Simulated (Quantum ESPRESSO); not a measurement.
# Atoms in Ti₂O₃

Tistarite (Ti₂O₃) in the trigonal space group R3̄c, a = 5.042 Å and c = 13.882 Å. Cell and atoms were relaxed with PBEsol in Quantum ESPRESSO.

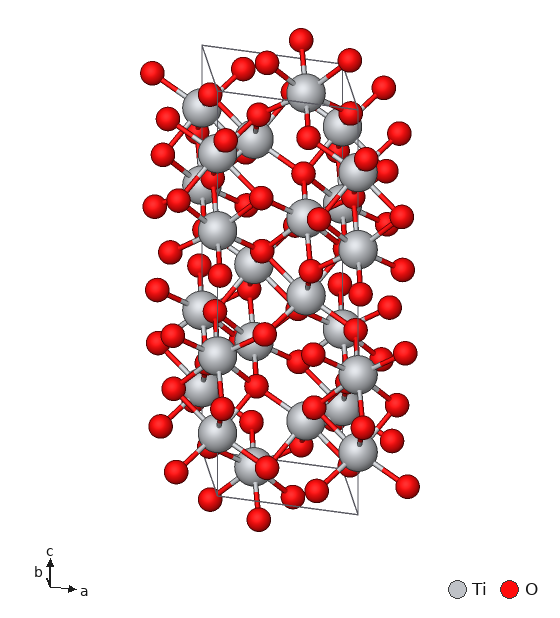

Atoms beyond the cell are drawn where they complete the neighbours of those inside.

## Exercises

1. By how many O atoms is Ti surrounded, and in which shape?
2. And seen from O: to which atoms is it bound?
3. Which formula do these two numbers give?

## Answers

1. Six O, at the corners of a distorted octahedron, 2.00–2.06 Å away.
2. To four Ti.
3. Each Ti has 6 bonds to O and each O has 4 to Ti, so there are 6/4 O for each Ti: Ti₂O₃.

Cost of the run (Quantum ESPRESSO's pw.x, cell relaxation, PBEsol, Ti2O3, 10 atoms, k-mesh 6×6×6, cutoff 612.3 eV): 5 min of wall time on 4 MPI ranks of Intel Xeon Platinum 8488C (Sapphire Rapids), shared host.

[This study's Quantum ESPRESSO runs used version 7.5.]
